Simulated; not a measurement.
# Simulated XPS, UPS and emission spectra of CBrF3, part 2 of 4

What would valence photoemission of CBrF3 look like, and what sets its shape?

DFT, PBE, plane-wave PAW, default files, scalar-relativistic (the session's first sound run).

So far: The structure; The base run.

## Step 2: The base run (continued)

Shapes are the site's partial DOS without matrix elements, which overweights lines from ligand s bands. Emission peaks, by row, the first 40 of 64 rows:

```csv
line,energy (eV),height (%)
Br K-beta valence,-0.3802,100
"Br K-beta valence, E along x",-6.98,15.89
"Br K-beta valence, E along x",-0.4302,79.66
"Br K-beta valence, E along y",-6.93,14.97
"Br K-beta valence, E along y",-0.3802,85.81
"Br K-beta valence, E along z",-0.3302,134.8
Br L3-N1,-14.08,100
Br L3-N1,-10.43,20.64
Br L3-N1,-7.13,27.17
F K,-10.38,21.53
F K,-8.13,59.87
F K,-7.18,25.12
F K,-4.58,86.6
F K,-3.63,100
F K,-2.88,65.63
F K,-0.4302,6.567
"F K, E along x",-10.38,17.43
"F K, E along x",-8.18,52.55
"F K, E along x",-7.13,29.91
"F K, E along x",-4.53,89.46
"F K, E along x",-3.63,113.8
"F K, E along x",-2.88,53.01
"F K, E along x",-2.38,50.28
"F K, E along x",-0.4302,8.155
"F K, E along y",-10.38,17.11
"F K, E along y",-8.13,55.8
"F K, E along y",-7.13,29.69
"F K, E along y",-4.58,90.86
"F K, E along y",-3.63,100.9
"F K, E along y",-2.88,58.32
"F K, E along y",-2.43,48.6
"F K, E along y",-0.3802,8.385
"F K, E along z",-10.38,30.05
"F K, E along z",-8.13,71.47
"F K, E along z",-7.18,15.99
"F K, E along z",-4.58,80.77
"F K, E along z",-3.68,87.17
"F K, E along z",-2.93,85.56
C K,-26.73,5.682
C K,-24.33,48.15
```

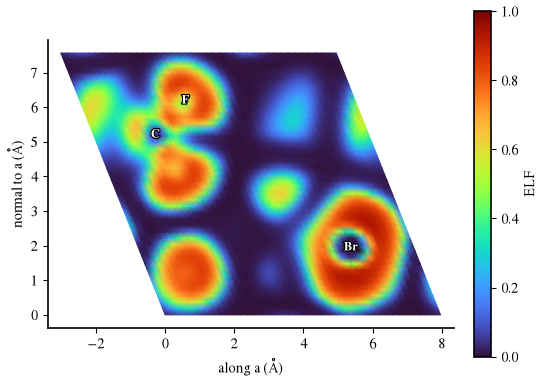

ELF in the ac plane at fractional y = 0.110, with atoms of Br and F and C within 0.2 Å of it. It is the smooth field of the valence electrons, not physical close to the nuclei. The map starts off the cell's origin, so that atoms lie inside it.

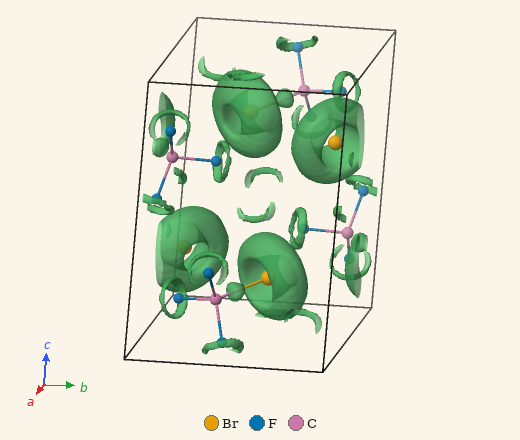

Surface of ELF = 0.85. Bonds to atoms that aren't drawn are left out.

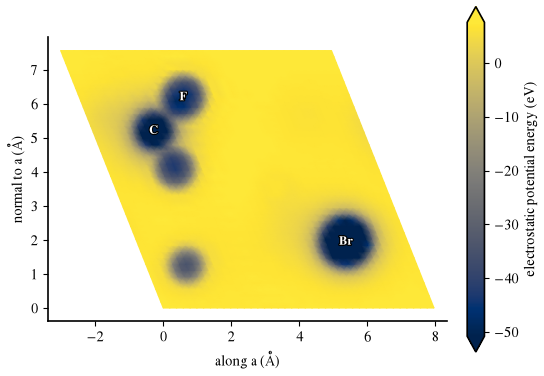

Electrostatic potential energy in the ac plane at fractional y = 0.110, with atoms of Br and F and C within 0.2 Å of it. With pseudopotentials it is smooth inside the atoms' cores, unlike the true potential. The map starts off the cell's origin, so that atoms lie inside it.

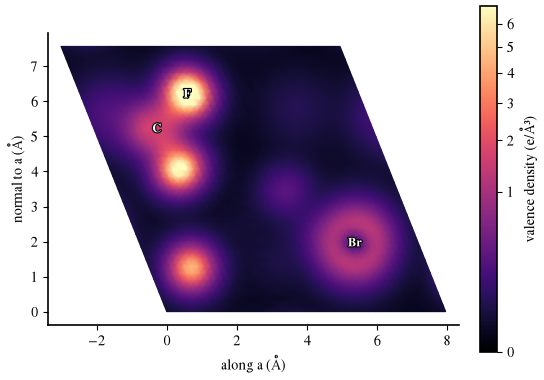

Valence density in the ac plane at fractional y = 0.110, with atoms of Br and F and C within 0.2 Å of it. It is the smooth field of the valence electrons, not physical close to the nuclei. The map starts off the cell's origin, so that atoms lie inside it. The colour scale is stretched toward low values.

Recipe: projected DOS times atomic cross section and asymmetry factor (linear light, 54.7° from the polarisation), occupied states only, Fermi edge at 77 K, a Lorentzian width of 0.2 eV growing by 0.03 eV per eV of binding energy, and a resolution of 0.15 eV. Curves are cut 10 eV under the photon energy, above any shell that the free atom's threshold puts out of reach, or at the lower edge of the window: 11.2 eV at 21.2 eV, 27.4 eV at 100 eV, 27.4 eV at 600 eV, 27.4 eV at 1486.7 eV and 27.4 eV at 9251.7 eV. Matrix elements of the solid and inelastic losses aren't modelled, nor non-dipole terms, which matter above 3 keV.

Share of each shell in the spectrum's area (%), by photon energy:

```csv
shell,21.2 eV,100 eV,600 eV,1486.7 eV,9251.7 eV
Br 4s,0.0,1.5,7.7,14.6,41.4
Br 4p,30.7,1.8,17.2,27.2,25.2
C 2s,0.4,1.6,1.9,1.5,0.8
C 2p,6.9,2.1,0.4,0.1,0.0
F 2s,0.0,15.9,43.3,44.1,31.1
F 2p,62.1,77.0,29.6,12.4,1.5
```

Cross sections used, in Mb an electron:

```csv
shell,21.2 eV,100 eV,600 eV,1486.7 eV,9251.7 eV
Br 4s,-,0.072,0.0060,0.0013,2.9e-5
Br 4p,3.2,0.032,0.0050,8.7e-4,6.5e-6
C 2s,0.58,0.18,0.0035,3.1e-4,1.3e-6
C 2p,2.7,0.079,2.7e-4,9.8e-6,6.5e-9
F 2s,-,0.28,0.013,0.0014,8.0e-6
F 2p,2.0,0.42,0.0027,1.3e-4,1.2e-7
```

At this level the gap is 5.18 eV on the path.

## Step 3: With PBEsol

This step: DFT, PBEsol, plane-wave PAW, default files, scalar-relativistic.

The run is repeated with PBEsol on the same cell, to see how much the levels hang on the functional.

input.yaml

```yaml
crystal:
  lattice:
    - [7.9616, 0.0, 0.0]
    - [0.0, 5.8533, 0.0]
    - [-3.0148630402, 0.0, 7.5675568613]
  atoms:
    - { symbol: Br, position: [0.6526, 0.6112, 0.2419] }
    - { symbol: Br, position: [0.3474, 0.1112, 0.2581] }
    - { symbol: Br, position: [0.3474, 0.3888, 0.7581] }
    - { symbol: Br, position: [0.6526, 0.8888, 0.7419] }
    - { symbol: F, position: [0.8255, 0.4452, 0.0408] }
    - { symbol: F, position: [0.1745, 0.9452, 0.4592] }
    - { symbol: F, position: [0.1745, 0.5548, 0.9592] }
    - { symbol: F, position: [0.8255, 0.0548, 0.5408] }
    - { symbol: F, position: [0.7244, 0.1859, 0.165] }
    - { symbol: F, position: [0.2756, 0.6859, 0.335] }
    - { symbol: F, position: [0.2756, 0.8141, 0.835] }
    - { symbol: F, position: [0.7244, 0.3141, 0.665] }
    - { symbol: F, position: [0.9601, 0.376, 0.3191] }
    - { symbol: F, position: [0.0399, 0.876, 0.1809] }
    - { symbol: F, position: [0.0399, 0.624, 0.6809] }
    - { symbol: F, position: [0.9601, 0.124, 0.8191] }
    - { symbol: C, position: [0.8023, 0.39, 0.1888] }
    - { symbol: C, position: [0.1977, 0.89, 0.3112] }
    - { symbol: C, position: [0.1977, 0.61, 0.8112] }
    - { symbol: C, position: [0.8023, 0.11, 0.6888] }
kpoints:
  mp_grid: { grid: [4, 4, 4] }
  band_path:
    path:
      - [0.0, 0.0, 0.0]
      - [0.0, 0.5, 0.0]
      - [0.0, 0.5, 0.5]
      - [0.0, 0.0, 0.5]
      - [0.0, 0.0, 0.0]
      - [-0.5, 0.0, 0.5]
      - [-0.5, 0.5, 0.5]
      - [0.0, 0.5, 0.0]
      - [-0.5, 0.5, 0.0]
      - [-0.5, 0.0, 0.0]
    npoints: 6
scf:
  occupations: { method: fermi_dirac, width: 0.02 }
  n_extra_bands: 40
hamiltonian:
  xc: pbesol
  pseudopotentials: { kind: paw }
output:
  forces: true
  stress: true
  dos:
    projected:
      site_lists:
        Br1: [0, 1, 2, 3]
        F5: [4, 5, 6, 7]
        F9: [8, 9, 10, 11]
        F13: [12, 13, 14, 15]
        C17: [16, 17, 18, 19]
    de: 0.05
    e_range: [-30, 12]
    nscf_kmesh: { grid: [6, 6, 6] }
  fatbands: true
```

Command:

```console
> dft run input.yaml --threads 2 --pin off --max-ram 6144MiB --backend cpu --events-out ev --progress --plain --runs-dir out
```

Numbers of over 12 decimals in the logs are rounded to 6 here.

What it wrote:

```text
[...]
Crystal: 20 atoms, lattice volume = 352.661 Å³
Basis set: ecut = 420 eV, 6897 PW (Γ), exchange–correlation on 108×80×120 points (8 copies of the dense FFT grid, shifted against one another)
Bands: 104, of which v1, the nominal top of the filled ones, is band 64 counted from 1 (63 counted from 0)
Symmetry: 4 space group operations
[...]
k-points: 30 of 64
[...]
SCF iter   1: F=—  HF=-21531.850987 eV  |F-HF|=—  |Δ(HF+E_count)|=         —  Δρ=8.26e-3  dr2=1.75e-1  ethr=1.77e-3  ⟨swp⟩=7.0  Hψ=15753  notcnv=0  defer=168
[...]
SCF iter   8: F=-21531.802213 eV  HF=-21531.802213 eV  |F-HF|=4.26e-9  |Δ(HF+E_count)|=   5.26e-8  Δρ=4.27e-6  dr2=4.16e-8  ethr=7.81e-11  ⟨swp⟩=12.3  Hψ=18465  notcnv=0
SCF 1 converged in 8 iterations: F = -21531.802213 eV  dr2 = 4.16e-8
[...]
NSCF: frozen V_eff on 55 k-points
[...]
SCF converged after 8 iterations
Free energy (F): -21531.802213 eV
[...]
Internal energy: -21531.802213 eV  (E = F + TS)
E sigma→0 (E₀):  -21531.802213 eV
Fermi energy:    2.604830 eV
[...]
--- Forces (eV/Å), atoms counted from 1 ---
  atom   1  Br    -0.33380047     0.30319976     0.08781729
  atom   2  Br     0.33380047     0.30319976    -0.08781729
  atom   3  Br     0.33380047    -0.30319976    -0.08781729
  atom   4  Br    -0.33380047    -0.30319976     0.08781729
  atom   5  F      0.27325670     0.21116939    -0.21050782
  atom   6  F     -0.27325670     0.21116939     0.21050782
  atom   7  F     -0.27325670    -0.21116939     0.21050782
  atom   8  F      0.27325670    -0.21116939    -0.21050782
  atom   9  F     -0.26386194    -0.38360389    -0.00602013
  atom  10  F      0.26386194    -0.38360389     0.00602013
  atom  11  F      0.26386194     0.38360389     0.00602013
  atom  12  F     -0.26386194     0.38360389    -0.00602013
  atom  13  F      0.55612183     0.05505505     0.50658433
  atom  14  F     -0.55612183     0.05505505    -0.50658433
  atom  15  F     -0.55612183    -0.05505505    -0.50658433
  atom  16  F      0.55612183    -0.05505505     0.50658433
  atom  17  C     -0.28749852    -0.18068582    -0.39832141
  atom  18  C      0.28749852    -0.18068582     0.39832141
  atom  19  C      0.28749852     0.18068582     0.39832141
  atom  20  C     -0.28749852     0.18068582    -0.39832141
  max |Σ_I F_I| component: 2.78e-16 eV/Å
--- Stress (GPa, compression-positive) ---
        2.887595      -0.000000       0.297639
       -0.000000       2.359097       0.000000
        0.297639       0.000000       2.180242
  P = ⅓ Tr σ = 2.4756 GPa (24.756 kbar)
--- Band table (eV; the first three rows and the last of 30) ---
  k-point 0: bands = [... 60 lower, -0.2094, -0.1285, -0.0640, -0.0600, 5.1654, 5.4857, 5.7028, 5.8364, ... 36 higher]
  k-point 1: bands = [... 60 lower, -0.1750, -0.1533, -0.1268, -0.0300, 5.1986, 5.4222, 5.7632, 5.8418, ... 36 higher]
  k-point 2: bands = [... 60 lower, -0.1800, -0.1800, -0.0684, -0.0684, 5.2956, 5.2956, 5.8323, 5.8323, ... 36 higher]
  k-point 29: bands = [... 60 lower, -0.2730, -0.2730, -0.1149, -0.1149, 5.4611, 5.4611, 5.6587, 5.6587, ... 36 higher]
```

It took 3.6 min on 2 threads of Arm Neoverse V1, shared host; peak memory 1.5 GiB.

This step gave:

```
free energy                  : -21531.8022 eV
Fermi energy                 : 2.605 eV
pressure                     : 2.476 GPa
gap on the k-mesh            : 5.167 eV
gap on the path              : 5.157 eV
least direct gap on the path : 5.211 eV
valence top on path          : 0.0097 eV
```

Electronic bands along the path, in eV, zero at the valence-band maximum; v1 is the highest filled band, c1 the lowest empty one:

```csv
point,v4,v3,v2,v1,c1,c2,c3,c4
Γ,-0.21,-0.13,-0.06,-0.06,5.17,5.49,5.71,5.84
Z,-0.32,-0.32,-0.03,-0.03,5.56,5.56,5.77,5.77
D,-0.32,-0.32,-0.15,-0.15,5.56,5.56,5.71,5.71
B,-0.18,-0.18,-0.07,-0.07,5.30,5.30,5.83,5.83
Γ,-0.21,-0.13,-0.06,-0.06,5.17,5.49,5.71,5.84
A,-0.16,-0.16,-0.07,-0.07,5.39,5.39,5.87,5.87
E,-0.27,-0.27,-0.11,-0.11,5.46,5.46,5.66,5.66
Z,-0.32,-0.32,-0.03,-0.03,5.56,5.56,5.77,5.77
C2,-0.32,-0.32,-0.01,-0.01,5.50,5.50,5.68,5.68
Y2,-0.27,-0.12,-0.10,-0.08,5.27,5.56,5.82,5.86
```

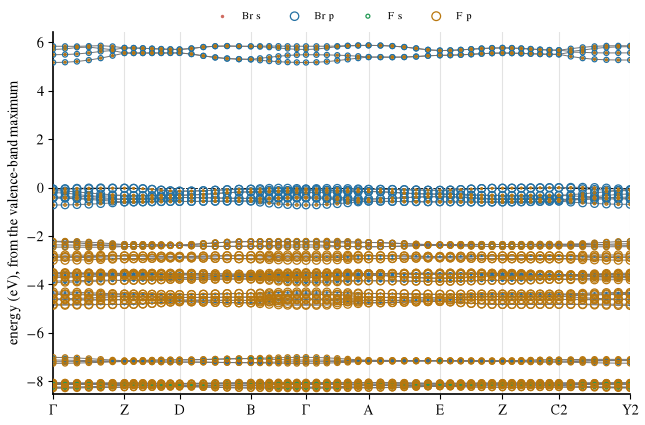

Electronic bands along the path; dots are coloured as in the legend, and their area grows with the weight.

The two runs compared:

```csv
quantity,this run,base run,difference
gap on the path (eV),5.1575,5.1807,-0.0232
least direct gap on the path (eV),5.211,5.2323,-0.0213
gap on the k-mesh (eV),5.1673,5.1902,-0.0229
```

At this level the gap is 5.16 eV on the path.

On this path the gap is indirect, 5.16 eV, with the valence top between C2 and Y2 and the conduction bottom at Γ. The least direct gap is 5.21 eV.

(Part 2 of 4 ends here.)

[Logs are printed without paths, hosts, clocks, repeated set-up lines and the standing remarks that a program may print on its own settings, such as how far it seeks lower states.]

[Hosts, paths, dates, database ids (printed as entryN), source tags and the programs' standing remarks are cut or masked in the printed files.]

[Maps of the electrostatic potential energy from the program leave out the sawtooth potential of an applied field or a dipole correction, so their vacuum need not be flat; work functions include it.]

[Peak lists hold at most the 14 tallest peaks of each spectrum; further lines can be left out.]
